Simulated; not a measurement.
## The substitutional impurity Cr_Mg in MgO (Fm-3m) at charge +2

How does the lattice of MgO (Fm-3m) respond to Cr_Mg at charge +2, and which states lie at the filling edge? The model is a cell of 54 host atoms with 1 Mg taken out and 1 Cr put in.

Main program and level: unnamed code; plane-wave PAW DFT, r2SCAN; relaxation and single points of a defect supercell at fixed charge in a uniform background.

In doubt: warnings of the run leave room for a lower electronic state, so energies may not be the lowest and differences between runs may mislead.

### 1. The starting structure

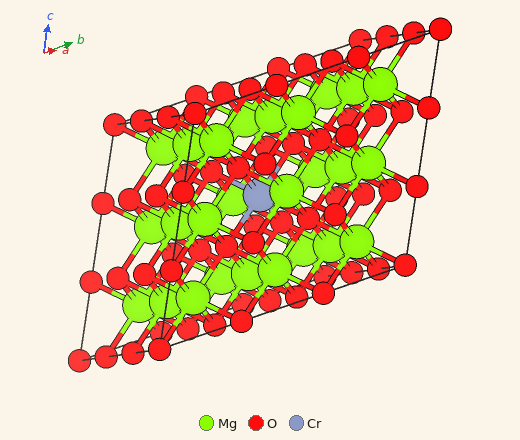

The starting structure, seen slightly off an axis (magnesium green, oxygen red, chromium light blue). Bonds to atoms that aren't drawn are left out. Some periodic images of atoms are drawn too.

The cell holds 54 atoms: 26 Mg, 27 O and 1 Cr. Its edges and angles: a = 8.925 Å, b = 8.925 Å, c = 8.925 Å, α = 60.0°, β = 60.0°, γ = 60.0°. It derives from MgO (space group Fm-3m). Nearest the centre at fractional (0.667, 0.667, 0.333): Cr51 at 0.00 Å, O28 at 2.10 Å, O44 at 2.10 Å, O32 at 2.10 Å, O34 at 2.10 Å, O46 at 2.10 Å, O50 at 2.10 Å, Mg9 at 2.98 Å. The cell carries charge +2.

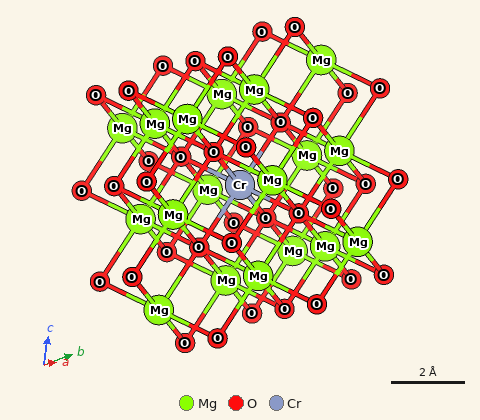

The atoms within 5 Å of the centre.

The host's dielectric constants go in as inputs: 3.24 for the electrons alone, 10.37 with the ions, from a response run on this crystal (DFPT, PBEsol) at that run's own cell.

The cell's shortest repeat is 8.9 Å.

### 2. Geometry, r2SCAN

Each atom starts 0.05 Å or so off its site in a random direction: a symmetric start keeps its symmetry, and would miss off-centre moves and Jahn–Teller distortions. Forces are taken at one point at (¼, ¼, ¼). The cell holds 2 electrons fewer than the neutral one, with a uniform background that keeps it neutral on the whole.

A first try with fixed occupations did not converge (100 cycles in all, 92 s). This run has a Fermi–Dirac width of 0.01 eV.

File qp2.relax_smeared/input.yaml:

```yaml
crystal:
  lattice:
    - [0.0, 6.31124291, 6.31124291]
    - [6.31124291, 0.0, 6.31124291]
    - [6.31124291, 6.31124291, 0.0]
  atoms:
    - { symbol: Mg, position: [0.0, 0.0, 0.0] }
    - { symbol: O, position: [0.16666667, 0.16666667, 0.16666667] }
    - { symbol: Mg, position: [0.0, 0.0, 0.33333333] }
    - { symbol: O, position: [0.16666667, 0.16666667, 0.5] }
    - { symbol: Mg, position: [0.0, 0.0, 0.66666667] }
    - { symbol: O, position: [0.16666667, 0.16666667, 0.83333333] }
    - { symbol: Mg, position: [0.0, 0.33333333, 0.0] }
    - { symbol: O, position: [0.16666667, 0.5, 0.16666667] }
    - { symbol: Mg, position: [0.0, 0.33333333, 0.33333333] }
    - { symbol: O, position: [0.16666667, 0.5, 0.5] }
    - { symbol: Mg, position: [0.0, 0.33333333, 0.66666667] }
    - { symbol: O, position: [0.16666667, 0.5, 0.83333333] }
    - { symbol: Mg, position: [0.0, 0.66666667, 0.0] }
    - { symbol: O, position: [0.16666667, 0.83333333, 0.16666667] }
    - { symbol: Mg, position: [0.0, 0.66666667, 0.33333333] }
    - { symbol: O, position: [0.16666667, 0.83333333, 0.5] }
    - { symbol: Mg, position: [0.0, 0.66666667, 0.66666667] }
    - { symbol: O, position: [0.16666667, 0.83333333, 0.83333333] }
    - { symbol: Mg, position: [0.33333333, 0.0, 0.0] }
    - { symbol: O, position: [0.5, 0.16666667, 0.16666667] }
    - { symbol: Mg, position: [0.33333333, 0.0, 0.33333333] }
    - { symbol: O, position: [0.5, 0.16666667, 0.5] }
    - { symbol: Mg, position: [0.33333333, 0.0, 0.66666667] }
    - { symbol: O, position: [0.5, 0.16666667, 0.83333333] }
    - { symbol: Mg, position: [0.33333333, 0.33333333, 0.0] }
    - { symbol: O, position: [0.5, 0.5, 0.16666667] }
    - { symbol: Mg, position: [0.33333333, 0.33333333, 0.33333333] }
    - { symbol: O, position: [0.5, 0.5, 0.5] }
    - { symbol: Mg, position: [0.33333333, 0.33333333, 0.66666667] }
    - { symbol: O, position: [0.5, 0.5, 0.83333333] }
    - { symbol: Mg, position: [0.33333333, 0.66666667, 0.0] }
    - { symbol: O, position: [0.5, 0.83333333, 0.16666667] }
    - { symbol: Mg, position: [0.33333333, 0.66666667, 0.33333333] }
    - { symbol: O, position: [0.5, 0.83333333, 0.5] }
    - { symbol: Mg, position: [0.33333333, 0.66666667, 0.66666667] }
    - { symbol: O, position: [0.5, 0.83333333, 0.83333333] }
    - { symbol: Mg, position: [0.66666667, 0.0, 0.0] }
    - { symbol: O, position: [0.83333333, 0.16666667, 0.16666667] }
    - { symbol: Mg, position: [0.66666667, 0.0, 0.33333333] }
    - { symbol: O, position: [0.83333333, 0.16666667, 0.5] }
    - { symbol: Mg, position: [0.66666667, 0.0, 0.66666667] }
    - { symbol: O, position: [0.83333333, 0.16666667, 0.83333333] }
    - { symbol: Mg, position: [0.66666667, 0.33333333, 0.0] }
    - { symbol: O, position: [0.83333333, 0.5, 0.16666667] }
    - { symbol: Mg, position: [0.66666667, 0.33333333, 0.33333333] }
    - { symbol: O, position: [0.83333333, 0.5, 0.5] }
    - { symbol: Mg, position: [0.66666667, 0.33333333, 0.66666667] }
    - { symbol: O, position: [0.83333333, 0.5, 0.83333333] }
    - { symbol: Mg, position: [0.66666667, 0.66666667, 0.0] }
    - { symbol: O, position: [0.83333333, 0.83333333, 0.16666667] }
    - { symbol: Cr, position: [0.66666667, 0.66666667, 0.33333333] }
    - { symbol: O, position: [0.83333333, 0.83333333, 0.5] }
    - { symbol: Mg, position: [0.66666667, 0.66666667, 0.66666667] }
    - { symbol: O, position: [0.83333333, 0.83333333, 0.83333333] }
  host:
    repeats: [3, 3, 3]
    atoms:
      - { symbol: Mg, position: [0.0, 0.0, 0.0] }
      - { symbol: O, position: [0.5, 0.5, 0.5] }
total_charge: 2
basis:
  ecutwfc: 500
  xc_grid: 2
hamiltonian:
  xc: r2scan
  pseudopotentials: { kind: paw, paw: { folder: soft_1 } }
kpoints:
  mp_grid: { grid: [1, 1, 1], shift: [0.25, 0.25, 0.25] }
scf:
  occupations: { method: fermi_dirac, width: 0.01 }
  max_iter: 100
output:
  forces: true
  charged_corrections:
    epsilon: 3.24
    static_epsilon: 10.37
    defect_position: [0.666667, 0.666667, 0.333333]
relax:
  f_tol: 0.02
  max_steps: 80
  random_displacement: { amplitude: 0.05, seed: 2356 }
checkpoint:
  write: "../qp2.relax_smeared.run"
  compress: false
  write_wavefunctions: true
  write_every: 100000
```

Run with:

```
$ dft run input.yaml --threads 4 --pin off --max-ram 15073MiB --backend cpu --events-out ev --progress --plain --runs-dir out
```

Numbers of over 12 decimals in the logs are rounded to 6 here.

Output:

```text
[... repeated set-up lines and file paths are left out, and long positions are rounded to six places ...]
Engine: dft, aarch64-unknown-linux-gnu
Pseudopotentials: kind: paw
Pseudopotential: Mg, paw, valence charge 10, recommended cutoff 500 eV (meta_gga), soft_1/Mg.paw
Pseudopotential: O, paw, valence charge 6, recommended cutoff 500 eV (meta_gga), soft_1/O.paw
Pseudopotential: Cr, paw, valence charge 14, recommended cutoff 500 eV (meta_gga), soft_1/Cr.paw
Functional definition: r2SCAN
  parameter k0 = 0.174
  parameter k1 = 0.065
  parameter a1 = 4.9479
  exchange = r2scan_x(k0 = k0, k1 = k1, a1 = a1)
  correlation = r2scan_c
Crystal: 54 atoms, lattice volume = 502.776 Å³
Basis set: ecut = 500 eV, 12675 PW (Γ), exchange–correlation on 144×144×144 points (8 copies of the dense FFT grid, shifted against one another)
Bands: 271, of which v1, the nominal top of the filled ones, is band 217 counted from 1 (216 counted from 0)
Symmetry: 1 space group operations
k-points: 1
Non-local potential: Mg, projectors of the file, l = 0: 3, l = 1: 2, l = 2: 1
Non-local potential: O, projectors of the file, l = 0: 2, l = 1: 2, l = 2: 1
Non-local potential: Cr, projectors of the file, l = 0: 3, l = 1: 2, l = 2: 3, l = 3: 1
PAW form: soft (Blöchl's): semilocal exchange-correlation on the pseudo side does not see the compensation charge
PAW frozen core: Mg, regenerated for the run's functional (the file was generated under x = pbe(κ = 0.804, μ = 0.219515), c = pbe(β = 0.066725))
PAW frozen core: O, regenerated for the run's functional (the file was generated under x = pbe(κ = 0.804, μ = 0.219515), c = pbe(β = 0.066725))
PAW frozen core: Cr, regenerated for the run's functional (the file was generated under x = pbe(κ = 0.804, μ = 0.219515), c = pbe(β = 0.066725))
PAW one-centre angular grid: Mg, 302 points (default); XC on 224 Gauss nodes
PAW one-centre angular grid: O, 302 points (default); XC on 160 Gauss nodes
PAW one-centre angular grid: Cr, 590 points (default); XC on 160 Gauss nodes
Initial density: superposition of atomic densities (chi_scale 0.1, normalization cell, long waves kept (reshape's long-wave potential 0.07 eV rms))
Initial wavefunctions: pseudopotential atomic-orbital guess
Functional: x = r2scan, c = r2scan; τ floored in thin density (d = 2e-4 eV/Å³)
SCF iter   1: F=—  HF=-68915.869935 eV  |F-HF|=—  |Δ(HF+E_count)|=         —  Δρ=9.63e-2  dr2=3.65e1  dr2_τ=2.28e0  ethr=3.10e-3  ⟨swp⟩=6.0  Hψ=1013  notcnv=0  defer=9
preconditioner: auto → Kerker (q_TF=auto, 2.662 Å⁻¹)  [metal: Δε(μ)=0.021 eV  Ē_g=16.289 eV  σ=0.010 eV  W_gap=0.46  n_scr=168 (ndim 8)  ℏωp=24.5 eV  f_vac=0.000  D(μ)=98.81/eV (n_scr^D=1806)]
SCF iter   2: F=—  HF=-68919.565749 eV  |F-HF|=—  |Δ(HF+E_count)|=    3.70e0  Δρ=5.76e-2  dr2=1.07e1  dr2_τ=5.61e-1  ethr=3.10e-3  ⟨swp⟩=3.0  Hψ=511  notcnv=0  defer=48
SCF iter   3: F=—  HF=-68922.698165 eV  |F-HF|=—  |Δ(HF+E_count)|=    3.13e0  Δρ=4.79e-2  dr2=1.12e1  dr2_τ=4.12e-1  ethr=2.47e-3  ⟨swp⟩=2.0  Hψ=509  notcnv=0  defer=48
SCF iter   4: F=—  HF=-68923.180532 eV  |F-HF|=—  |Δ(HF+E_count)|=   4.82e-1  Δρ=2.51e-2  dr2=1.77e0  dr2_τ=1.20e-1  ethr=2.47e-3  ⟨swp⟩=2.0  Hψ=508  notcnv=0  defer=48
SCF iter   5: F=—  HF=-68923.446151 eV  |F-HF|=—  |Δ(HF+E_count)|=   2.66e-1  Δρ=2.69e-2  dr2=1.70e0  dr2_τ=1.30e-1  ethr=4.07e-4  ⟨swp⟩=2.0  Hψ=535  notcnv=0  defer=48
SCF iter   6: F=—  HF=-68923.378157 eV  |F-HF|=—  |Δ(HF+E_count)|=   6.80e-2  Δρ=1.83e-2  dr2=7.99e-1  dr2_τ=4.09e-2  ethr=3.92e-4  ⟨swp⟩=2.0  Hψ=230  notcnv=0  defer=48
SCF iter   7: F=—  HF=-68923.329472 eV  |F-HF|=—  |Δ(HF+E_count)|=   4.87e-2  Δρ=1.53e-2  dr2=5.39e-1  dr2_τ=3.13e-2  ethr=1.84e-4  ⟨swp⟩=2.0  Hψ=316  notcnv=0  defer=48
SCF iter   8: F=—  HF=-68923.337795 eV  |F-HF|=—  |Δ(HF+E_count)|=   8.32e-3  Δρ=1.74e-2  dr2=6.32e-1  dr2_τ=4.62e-2  ethr=1.24e-4  ⟨swp⟩=2.0  Hψ=227  notcnv=0  defer=48
SCF iter   9: F=—  HF=-68923.322014 eV  |F-HF|=—  |Δ(HF+E_count)|=   1.58e-2  Δρ=1.66e-2  dr2=5.82e-1  dr2_τ=3.59e-2  ethr=1.24e-4  ⟨swp⟩=2.0  Hψ=419  notcnv=0  defer=48
SCF iter  10: F=—  HF=-68923.309848 eV  |F-HF|=—  |Δ(HF+E_count)|=   1.22e-2  Δρ=1.37e-2  dr2=4.24e-1  dr2_τ=2.36e-2  ethr=1.24e-4  ⟨swp⟩=2.0  Hψ=225  notcnv=0  defer=48
SCF iter  11: F=—  HF=-68923.331724 eV  |F-HF|=—  |Δ(HF+E_count)|=   2.19e-2  Δρ=1.95e-2  dr2=1.39e0  dr2_τ=5.41e-2  ethr=9.77e-5  ⟨swp⟩=3.0  Hψ=447  notcnv=0  defer=48  recentre
SCF iter  12: F=—  HF=-68923.298765 eV  |F-HF|=—  |Δ(HF+E_count)|=   3.30e-2  Δρ=1.15e-2  dr2=3.41e-1  dr2_τ=1.46e-2  ethr=9.77e-5  ⟨swp⟩=2.0  Hψ=508  notcnv=0  defer=48
SCF iter  13: F=—  HF=-68923.291991 eV  |F-HF|=—  |Δ(HF+E_count)|=   6.77e-3  Δρ=1.01e-2  dr2=2.35e-1  dr2_τ=1.62e-2  ethr=7.86e-5  ⟨swp⟩=2.0  Hψ=227  notcnv=0  defer=48
SCF iter  14: F=—  HF=-68923.292068 eV  |F-HF|=—  |Δ(HF+E_count)|=   7.70e-5  Δρ=1.34e-2  dr2=3.01e-1  dr2_τ=1.98e-2  ethr=5.41e-5  ⟨swp⟩=2.0  Hψ=227  notcnv=0  defer=48
SCF iter  15: F=—  HF=-68923.281883 eV  |F-HF|=—  |Δ(HF+E_count)|=   1.02e-2  Δρ=5.15e-3  dr2=5.78e-2  dr2_τ=2.57e-3  ethr=5.41e-5  ⟨swp⟩=2.0  Hψ=225  notcnv=0  defer=48
SCF iter  16: F=—  HF=-68923.281048 eV  |F-HF|=—  |Δ(HF+E_count)|=   8.35e-4  Δρ=4.19e-3  dr2=3.27e-2  dr2_τ=2.47e-3  ethr=1.33e-5  ⟨swp⟩=2.0  Hψ=227  notcnv=0  defer=48
SCF iter  17: F=—  HF=-68923.280464 eV  |F-HF|=—  |Δ(HF+E_count)|=   5.85e-4  Δρ=3.82e-3  dr2=2.66e-2  dr2_τ=1.84e-3  ethr=7.54e-6  ⟨swp⟩=2.0  Hψ=227  notcnv=0  defer=48
SCF iter  18: F=—  HF=-68923.281371 eV  |F-HF|=—  |Δ(HF+E_count)|=   9.08e-4  Δρ=2.99e-3  dr2=1.51e-2  dr2_τ=1.09e-3  ethr=6.13e-6  ⟨swp⟩=2.0  Hψ=417  notcnv=0  defer=48
SCF iter  19: F=—  HF=-68923.281726 eV  |F-HF|=—  |Δ(HF+E_count)|=   3.55e-4  Δρ=2.85e-3  dr2=1.41e-2  dr2_τ=9.91e-4  ethr=3.48e-6  ⟨swp⟩=2.0  Hψ=444  notcnv=0  defer=48
SCF iter  20: F=—  HF=-68923.283271 eV  |F-HF|=—  |Δ(HF+E_count)|=   1.54e-3  Δρ=3.18e-3  dr2=2.14e-2  dr2_τ=1.31e-3  ethr=3.25e-6  ⟨swp⟩=2.0  Hψ=444  notcnv=0  defer=48
SCF iter  21: F=—  HF=-68923.284939 eV  |F-HF|=—  |Δ(HF+E_count)|=   1.67e-3  Δρ=6.74e-3  dr2=9.40e-2  dr2_τ=6.05e-3  ethr=3.25e-6  ⟨swp⟩=2.0  Hψ=533  notcnv=0  defer=48  recentre
SCF iter  22: F=—  HF=-68923.281951 eV  |F-HF|=—  |Δ(HF+E_count)|=   2.99e-3  Δρ=1.63e-3  dr2=4.35e-3  dr2_τ=3.20e-4  ethr=3.25e-6  ⟨swp⟩=2.0  Hψ=444  notcnv=0  defer=48
SCF iter  23: F=—  HF=-68923.283040 eV  |F-HF|=—  |Δ(HF+E_count)|=   1.09e-3  Δρ=6.18e-4  dr2=6.25e-4  dr2_τ=4.16e-5  ethr=1.00e-6  ⟨swp⟩=2.0  Hψ=444  notcnv=0  defer=48
SCF iter  24: F=—  HF=-68923.283257 eV  |F-HF|=—  |Δ(HF+E_count)|=   2.16e-4  Δρ=5.85e-4  dr2=6.86e-4  dr2_τ=4.16e-5  ethr=1.44e-7  ⟨swp⟩=2.0  Hψ=439  notcnv=0  defer=48
[...]
SCF iter   8: F=—  HF=-68926.062494 eV  |F-HF|=—  |Δ(HF+E_count)|=   5.28e-5  Δρ=6.46e-4  dr2=5.88e-4  dr2_τ=4.59e-5  ethr=2.90e-7  ⟨swp⟩=1.0  Hψ=223  notcnv=0  defer=48
SCF iter   9: F=—  HF=-68926.062526 eV  |F-HF|=—  |Δ(HF+E_count)|=   3.14e-5  Δρ=6.09e-4  dr2=5.40e-4  dr2_τ=4.64e-5  ethr=1.36e-7  ⟨swp⟩=1.0  Hψ=223  notcnv=0  defer=48
SCF iter  10: F=—  HF=-68926.062524 eV  |F-HF|=—  |Δ(HF+E_count)|=   1.77e-6  Δρ=4.54e-4  dr2=3.04e-4  dr2_τ=2.56e-5  ethr=1.24e-7  ⟨swp⟩=1.0  Hψ=223  notcnv=0  defer=48
SCF iter  11: F=—  HF=-68926.062533 eV  |F-HF|=—  |Δ(HF+E_count)|=   9.19e-6  Δρ=1.77e-4  dr2=4.56e-5  dr2_τ=4.04e-6  ethr=7.01e-8  ⟨swp⟩=1.0  Hψ=223  notcnv=0  defer=48
SCF iter  12: F=—  HF=-68926.063113 eV  |F-HF|=—  |Δ(HF+E_count)|=   5.80e-4  Δρ=8.21e-5  dr2=9.88e-6  dr2_τ=8.07e-7  ethr=1.05e-8  ⟨swp⟩=2.0  Hψ=413  notcnv=0  defer=48
SCF iter  13: F=—  HF=-68926.063113 eV  |F-HF|=—  |Δ(HF+E_count)|=   2.37e-7  Δρ=5.42e-5  dr2=4.41e-6  dr2_τ=3.69e-7  ethr=2.28e-9  ⟨swp⟩=2.0  Hψ=416  notcnv=0  defer=48
SCF iter  14: F=—  HF=-68926.063113 eV  |F-HF|=—  |Δ(HF+E_count)|=   2.43e-8  Δρ=2.41e-5  dr2=8.84e-7  dr2_τ=7.02e-8  ethr=1.02e-9  ⟨swp⟩=2.0  Hψ=415  notcnv=0  defer=48
SCF iter  15: F=—  HF=-68926.063113 eV  |F-HF|=—  |Δ(HF+E_count)|=   1.31e-7  Δρ=5.89e-5  dr2=4.88e-6  dr2_τ=4.37e-7  ethr=2.04e-10  ⟨swp⟩=2.0  Hψ=416  notcnv=0  defer=48  recentre
SCF iter  16: F=—  HF=-68926.063113 eV  |F-HF|=—  |Δ(HF+E_count)|=   6.19e-8  Δρ=2.37e-5  dr2=8.27e-7  dr2_τ=7.56e-8  ethr=2.04e-10  ⟨swp⟩=2.0  Hψ=416  notcnv=0  defer=48
SCF iter  17: F=—  HF=-68926.063113 eV  |F-HF|=—  |Δ(HF+E_count)|=   1.83e-8  Δρ=1.59e-5  dr2=3.82e-7  dr2_τ=2.65e-8  ethr=1.90e-10  ⟨swp⟩=2.0  Hψ=416  notcnv=0  defer=48
SCF iter  18: F=—  HF=-68926.063113 eV  |F-HF|=—  |Δ(HF+E_count)|=   1.07e-7  Δρ=5.16e-5  dr2=3.92e-6  dr2_τ=3.58e-7  ethr=8.80e-11  ⟨swp⟩=2.0  Hψ=414  notcnv=0  defer=48  recentre
SCF iter  19: F=—  HF=-68926.063113 eV  |F-HF|=—  |Δ(HF+E_count)|=   1.04e-7  Δρ=1.54e-5  dr2=3.43e-7  dr2_τ=3.06e-8  ethr=8.80e-11  ⟨swp⟩=2.0  Hψ=414  notcnv=0  defer=48
SCF iter  20: F=—  HF=-68926.063113 eV  |F-HF|=—  |Δ(HF+E_count)|=   1.85e-8  Δρ=2.20e-5  dr2=7.45e-7  dr2_τ=6.18e-8  ethr=7.89e-11  ⟨swp⟩=2.0  Hψ=416  notcnv=0  defer=48
SCF iter  21: F=-68926.063113 eV  HF=-68926.063113 eV  |F-HF|=2.28e-8  |Δ(HF+E_count)|=   1.77e-8  Δρ=5.56e-6  dr2=4.66e-8  dr2_τ=3.70e-9  ethr=2.30e-11  ⟨swp⟩=2.0  Hψ=709  notcnv=0
SCF 6 converged in 21 iterations: F = -68926.063113 eV  dr2 = 4.66e-8
relax step   6: F+E_penalty+E_count = -68926.06311284 eV  Δ(F+E_penalty+E_count) = -2.978e-3 eV  max|allowed force component| = 1.490e-2 eV/Å  Δτ_max = 0.0107 Å  (21 SCF iters, accepted)
NSCF: frozen V_eff on 1 k-points
the band table was solved once a step of the walk had ended and its energy, with any forces and stress, was formed, with the checks that follow a solve (1018 applications of the Hamiltonian). They found nothing against the state; [...]
iter 1 solved again at ethr=1.16e-11 eV; its pass at ethr=3.10e-3 eV (dr2=5.03e-8 eV) is discarded
SCF iter   1: F=—  HF=-68926.063113 eV  |F-HF|=—  |Δ(HF+E_count)|=         —  Δρ=5.56e-6  dr2=4.65e-8  dr2_τ=3.69e-9  ethr=1.16e-11  ⟨swp⟩=1.0  Hψ=753  notcnv=0
SCF iter   2: F=—  HF=-68926.063113 eV  |F-HF|=—  |Δ(HF+E_count)|=   2.17e-8  Δρ=2.33e-5  dr2=8.15e-7  dr2_τ=8.24e-8  ethr=1.07e-11  ⟨swp⟩=3.0  Hψ=678  notcnv=0  recentre
SCF iter   3: F=-68926.063113 eV  HF=-68926.063113 eV  |F-HF|=9.46e-10  |Δ(HF+E_count)|=   2.29e-8  Δρ=1.36e-6  dr2=2.74e-9  dr2_τ=2.42e-10  ethr=1.07e-11  ⟨swp⟩=1.0  Hψ=691  notcnv=0
SCF 7 converged in 3 iterations: F = -68926.063113 eV  dr2 = 2.74e-9
NSCF: frozen V_eff on 1 k-points
the band table was solved once a step of the walk had ended and its energy, with any forces and stress, was formed, with the checks that follow a solve (791 applications of the Hamiltonian). They found nothing against the state; [...]
SCF converged after 3 iterations
Free energy (F): -68926.063113 eV
Harris-Foulkes:  -68926.063113 eV  (|F-HF|=9.46e-10)
Internal energy: -68926.025228 eV  (E = F + TS)
E sigma→0 (E₀):  -68926.044171 eV
Entropy (-TS):   -0.037884 eV (-0.702 meV/atom)
Fermi energy:    9.614818 eV
--- Per-component energies (eV) ---
  E_band       = -8364.694604
  E_kinetic    = 6797.032997
  E_local      = -45773.809189  (includes V_loc(G=0)·N_el)
  E_nonlocal   = 6502.868123
  E_hartree    = 15396.917657
  E_xc         = -2728.584410
  E_vxc        = -3933.155252  (∫ρ·V_xc dr)
  E_paw        = -13588.655306  (= ΣΔE_a)
  E_vpaw       = -3003.369808  (= ΣTr[D̂ρ^β])
  E_aug_tail   = 0.007801  (compensation charges beyond the density's cutoff)
  E_vtau       = 251.895433  (kinetic-family band-sum trace: ∫τ·v_τ [+ j·A + Jᵃ·Aᵃ] dr)
  E_ewald      = -35529.986754
  E_core_change = -1.816147  (= ΣΔE_core)
  E_smearing   = -0.037884  (= −TS)
  E_closure    = 0.000000  (closes the sum)
  E_deformation_potential = 37.017227  (in the stress; not in F)
  Σ components = -68926.063113   (vs F -68926.063113, Δ=0.00e0)
--- Forces (eV/Å), atoms counted from 1 ---
  atom   1  Mg    -0.00335938     0.00118875    -0.00993276
  atom   2  O      0.00119692    -0.00136506    -0.00221562
  [... 25 atoms left out ...]
  atom  28  O     -0.00369246    -0.00034315    -0.00173444
  [... 3 atoms left out ...]
  atom  32  O     -0.00034393     0.00598827     0.00118569
  [... 1 atom left out ...]
  atom  34  O     -0.01320947    -0.00056875    -0.00185655
  atom  35  Mg    -0.00538596    -0.00037712     0.00581742
  [... 8 atoms left out ...]
  atom  44  O      0.00177839     0.00083858    -0.00241381
  [... 1 atom left out ...]
  atom  46  O     -0.00378017    -0.01364553     0.00028638
  atom  47  Mg     0.00156748     0.00468005    -0.00263845
  [... 2 atoms left out ...]
  atom  50  O      0.00154524    -0.00015698    -0.00770091
  atom  51  Cr     0.00669153     0.00641423     0.00990051
  [... 1 atom left out ...]
  atom  53  Mg    -0.00127602    -0.00107594     0.00155755
  [... 1 atom left out ...]
  max |Σ_I F_I| component: 1.47e-2 eV/Å
--- Charged-cell corrections in eV (Makov–Payne, q = +2.000 e, ε = 10.370) ---
  F (periodic)     = -68926.063113  (uncorrected; the corrections below are reported, never added to it)
  E_corr1          = +1.008752  (monopole, q²α_M/2εL)
  F Makov-Payne    = -68925.054361  (F + E_corr1; no measured alignment; for a localised charge, not one spread in a band: unchecked)
  no potential alignment in this run, which stands beside a crystal: run the host's input off dft write-host-input, and read the two finished runs by dft place-levels (neither reads a slab, a wire or a sheet, whose cell leaves a vacuum)
--- Band table (eV) ---
  k-point 0: bands = ["-67.0759", "-67.0733", "-67.0722", "-67.0718", [... 263 left out ...] "21.2249", "21.2267", "21.3464", "21.4990"]
--- Relaxed structure (6 steps of the walk, 6 accepted, 0 SCFs on fresh bases) ---
  F+E_penalty+E_count = -68926.06311284 eV   max|allowed force component| = 1.490e-2 eV/Å
  atoms:
    - { symbol: Mg, position: [0.002485, 0.003656, -0.002862] }
    - { symbol: O, position: [0.166266, 0.167256, 0.165779] }
    [... 25 atoms left out ...]
    - { symbol: O, position: [0.511439, 0.512461, 0.488869] }
    [... 3 atoms left out ...]
    - { symbol: O, position: [0.511022, 0.823047, 0.178280] }
    [... 1 atom left out ...]
    - { symbol: O, position: [0.510505, 0.822517, 0.488646] }
    - { symbol: Mg, position: [0.329041, 0.667321, 0.670663] }
    [... 8 atoms left out ...]
    - { symbol: O, position: [0.821853, 0.512193, 0.178431] }
    [... 1 atom left out ...]
    - { symbol: O, position: [0.821497, 0.511449, 0.488798] }
    - { symbol: Mg, position: [0.666290, 0.330232, 0.670508] }
    [... 2 atoms left out ...]
    - { symbol: O, position: [0.821110, 0.822208, 0.178015] }
    - { symbol: Cr, position: [0.666219, 0.667195, 0.333473] }
    [... 1 atom left out ...]
    - { symbol: Mg, position: [0.666258, 0.667279, 0.670465] }
    [... 1 atom left out ...]
```

It took 5 min on 4 threads of Arm Neoverse V1, shared host; peak memory 1.6 GiB.

(Continued in part 2 of 2.)

[Logs are printed without paths, hosts, clocks, repeated set-up lines and the standing remarks that a program may print on its own settings, such as how far it seeks lower states.]

[Hosts, paths, dates, database ids (printed as entryN), source tags and the programs' standing remarks are cut or masked in the printed files.]

[A defect's name tells the site on which it was built; relaxed atoms can leave that site.]

[For some hosts the program warned that the k-mesh of the response run may be too coarse for force constants and the static dielectric constant; such warnings are not shown here.]
